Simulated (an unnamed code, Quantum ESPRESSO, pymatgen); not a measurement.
# How much do settings and programs move the PBE cell of TiO2 (Anatase)?, part 2 of 2

A determination of TiO2 (Anatase) (doi:10.1524/zkri.1972.136.3-4.273, 1972; from the Crystallography Open Database) has the symmetry I4_1/amd by its coordinates and, in the standard setting, a = 3.7842 Å, c = 9.5146 Å, at 298.15 K. Of 3 other database entries left by a screen for date, conditions and known doubts (one for each paper, copies merged, outliers from papers on other subjects dropped), 3 agree within 0.3 % on the edges; their volumes differ by 0.0 to +0.1 %. The database also has entries of this formula in P4_2/mnm, Pbca and Pbcn, which weren't examined. The runs start from another database entry of the same phase, one of these (a = 3.7850 Å, c = 9.5196 Å). The calculations give a static lattice, without the thermal and zero-point expansion that the measured cell holds, so a cell somewhat smaller than measured can be the better one. Before PBE is judged against this, how far do numerical settings and the program move its result?

Plane-wave DFT relaxations.

So far. Step 4 (PBE, cutoff 600 eV): PBE, cutoff 600 eV: volume error +2.8 %, against +2.8 % for PBE; the edges move by 0.01 % at most. Step 5 (PBE, k-mesh 13×13×13): PBE, k-mesh 13×13×13: volume error +2.8 %, against +2.8 % for PBE; the edges move by 0.00 % at most.

## Step 6: PBE, norm-conserving

Level of this step: DFT, PBE, plane waves, norm-conserving default files, scalar-relativistic, no spin, cell and ions relaxed at zero pressure, no thermal or zero-point expansion (unnamed code).

Norm-conserving potentials replace PAW as a check on the core treatment; they need a much higher cutoff.

Contents of input.yaml:

```yaml
crystal:
  lattice:
    - [-1.8925, 1.8925, 4.7598]
    - [1.8925, -1.8925, 4.7598]
    - [1.8925, 1.8925, -4.7598]
  atoms:
    - { symbol: Ti, position: [0.0, 0.0, 0.0] }
    - { symbol: Ti, position: [0.75, 0.25, 0.5] }
    - { symbol: O, position: [0.21017, 0.21017, 0.0] }
    - { symbol: O, position: [0.96017, 0.46017, 0.5] }
    - { symbol: O, position: [0.53983, 0.03983, 0.5] }
    - { symbol: O, position: [0.78983, 0.78983, 0.0] }
kpoints:
  mp_grid: { grid: [10, 10, 10] }
scf:
  occupations: { method: fermi_dirac, width: 0.05 }
hamiltonian:
  xc: pbe
  pseudopotentials: { kind: nc }
relax:
  f_tol: 0.01
  max_steps: 60
  cell: { stress_tol: 0.02 }
output:
  forces: true
  stress: true
```

Started as:

```sh
dft run input.yaml --threads 4 --pin off --max-ram 10240MiB --backend cpu --events-out ev --progress --plain --runs-dir out
```

Numbers of over 12 decimals in the logs are rounded to 6 here.

The program printed:

```text
[...]
Crystal: 6 atoms, lattice volume = 68.190 Å³
Basis set: ecut = 1240 eV, 6763 PW (Γ), FFT grids on a1+a3, a2+a3, a3, exchange–correlation on 90×90×128 points (8 copies of the dense FFT grid, shifted against one another)
Bands: 30, of which v1, the nominal top of the filled ones, is band 24 counted from 1 (23 counted from 0)
Symmetry: 16 space group operations
[...]
cell:  # Å, volume = 69.9667 Å³
    - [-1.899191, 1.899191, 4.849472]
    - [1.899191, -1.899191, 4.849472]
    - [1.899191, 1.899191, -4.849472]
  atoms:
    - { symbol: Ti, position: [0, 0, 0] }
    - { symbol: Ti, position: [0.75, 0.250000, 0.5] }
    - { symbol: O, position: [0.206450, 0.206450, 0] }
    - { symbol: O, position: [0.956450, 0.456450, 0.5] }
    - { symbol: O, position: [0.543550, 0.043550, 0.5] }
    - { symbol: O, position: [0.793550, 0.793550, 0] }
[key lines of the parts left out:]
SCF converged after 8 iterations
Free energy (F): -5102.076023 eV
Fermi energy:    8.071156 eV
P = ⅓ Tr σ = 0.0030 GPa (0.030 kbar)
```

The job ended after 1.8 min (4 threads of Arm Neoverse V1, shared host; peak memory 1 GiB).

Conventional cell: a = 3.7984 Å (+0.37 %), c = 9.6989 Å (+1.94 %); volume 11.661 Å³ an atom.

PBE, norm-conserving: volume error +2.7 %, against +2.8 % for PBE; the edges move by 0.05 % at most.

## Step 7: PBE (QE, GBRV)

Another program, Quantum ESPRESSO, with other potentials tests how much of the PBE result belongs to the implementation.

Contents of pw.in:

```
&control
  calculation = 'vc-relax'
  pseudo_dir = './'
  outdir = './tmp'
  disk_io = 'none'
  tstress = .true.
  tprnfor = .true.
  forc_conv_thr = 3.89e-04
  etot_conv_thr = 1.0e-4
  nstep = 60
/
&system
  ibrav = 0
  nat = 6
  ntyp = 2
  ecutwfc = 40
  ecutrho = 240
  occupations = 'smearing'
  smearing = 'fd'
  degauss = 0.00367
/
&electrons
  conv_thr = 3.0e-08
  mixing_beta = 0.4
  electron_maxstep = 120
/
&ions
/
&cell
  press_conv_thr = 0.15
/
ATOMIC_SPECIES
  Ti 47.867 ti_pbe_v1.4.uspp.F.UPF
  O 15.999 o_pbe_v1.2.uspp.F.UPF
CELL_PARAMETERS angstrom
  -1.89250000 1.89250000 4.75980000
  1.89250000 -1.89250000 4.75980000
  1.89250000 1.89250000 -4.75980000
ATOMIC_POSITIONS crystal
  Ti 0.00000000 0.00000000 0.00000000
  Ti 0.75000000 0.25000000 0.50000000
  O 0.21017000 0.21017000 0.00000000
  O 0.96017000 0.46017000 0.50000000
  O 0.53983000 0.03983000 0.50000000
  O 0.78983000 0.78983000 0.00000000
K_POINTS automatic
  10 10 10 0 0 0
```

Started as:

```sh
OMP_NUM_THREADS=1 mpirun -n 4 pw.x -nk 4 -in pw.in > pw.x.log
```

The program printed:

```text
Program PWSCF v.7.5 starts

     This program is part of the open-source Quantum ESPRESSO suite
     for quantum simulation of materials; please cite
         "P. Giannozzi et al., J. Phys.:Condens. Matter 21 395502 (2009);
         "P. Giannozzi et al., J. Phys.:Condens. Matter 29 465901 (2017);
         "P. Giannozzi et al., J. Chem. Phys. 152 154105 (2020);
          URL
     in publications or presentations arising from this work. More details at

[...]
0.00000000   0.00000259   0.00000000            0.00        0.38        0.00
   0.00000000   0.00000000   0.00000540            0.00        0.00        0.79

     Message from routine punch:
     Nothing written, as per user request (disk_io='none')

     [... timings left out ...]
=------------------------------------------------------------------------------=
   JOB DONE.
=------------------------------------------------------------------------------=
[key lines of the parts left out:]
!    total energy              =    -368.46466789 Ry
the Fermi energy is     8.1012 ev
convergence has been achieved in  15 iterations
```

Conventional cell: a = 3.8024 Å (+0.48 %), c = 9.6938 Å (+1.88 %); volume 11.679 Å³ an atom.

PBE (QE, GBRV): volume error +2.9 %, against +2.8 % for PBE; the edges move by 0.10 % at most.

## Step 8: Side by side

| run | Δa (%) | Δc (%) | c/a | ΔV (%) | largest atom shift from the start (Å) | wall time |
| --- | --- | --- | --- | --- | --- | --- |
| PBE | +0.38 | +1.99 | 2.5547 | +2.8 | 0.037 | 36 s |
| PBE, k-mesh 5×5×5 | +0.37 | +2.01 | 2.5554 | +2.8 | 0.037 | 6.2 s |
| PBE, cutoff 600 eV | +0.38 | +1.98 | 2.5543 | +2.8 | 0.036 | 26 s |
| PBE, k-mesh 13×13×13 | +0.38 | +1.99 | 2.5547 | +2.8 | 0.037 | 51 s |
| PBE, norm-conserving | +0.37 | +1.94 | 2.5534 | +2.7 | 0.036 | 1.8 min |
| PBE (QE, GBRV) | +0.48 | +1.88 | 2.5494 | +2.9 | 0.034 | – |

The measured c/a is 2.5143. Shifts are changes of fractional coordinates times the final cell. The unnamed code times are on 4 threads of Arm Neoverse V1, shared host.

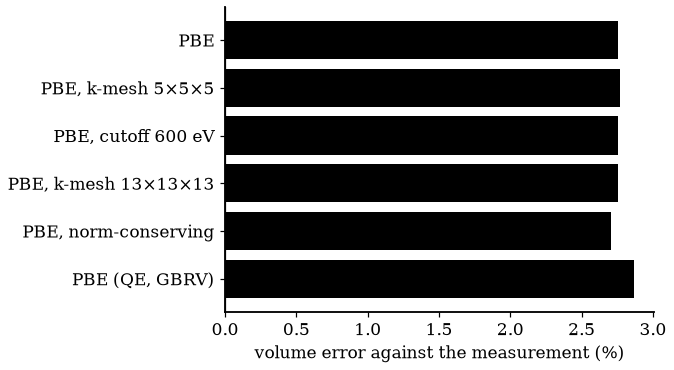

Volume error of each run; bars to the left are cells smaller than measured.

## Step 9: Results

```
measured volume                  : 11.354 Å³ an atom
PBE, base settings               : 11.667 Å³ an atom (+2.8 %)
range over the runs of the table : +2.7 to +2.9 %
```

In words: Among the runs of the table, settings and programs move the PBE volume by 0.1 points at most (PBE (QE, GBRV)) and single edges by 0.11 %, against a volume error of +2.8 % in the base run. A denser mesh and a higher cutoff move no edge by more than 0.02 %. Across programs and their potentials the volume differs by +0.1 points (PBE (QE, GBRV)); their own cutoffs and meshes weren't tested, so this compares set-ups and not programs. Thermal and zero-point motion add to the measured volume, from a few tenths of a percent in stiff or open networks to a few percent in soft salts, soft metals and crystals of the lightest elements. A static lattice lacks it, so the fair target lies below the measured volume, by an amount that wasn't calculated. The series held 18 more runs that this account leaves out, of which 6 used unsound settings on purpose. Their results may lie outside the ranges given here.

[Logs are printed without paths, hosts, clocks, repeated set-up lines and the standing remarks that a program may print on its own settings, such as how far it seeks lower states.]

[Hosts, paths, dates, database ids (printed as entryN), source tags and the programs' standing remarks are cut or masked in the printed files.]

[Quantum ESPRESSO's closing line is left out.]
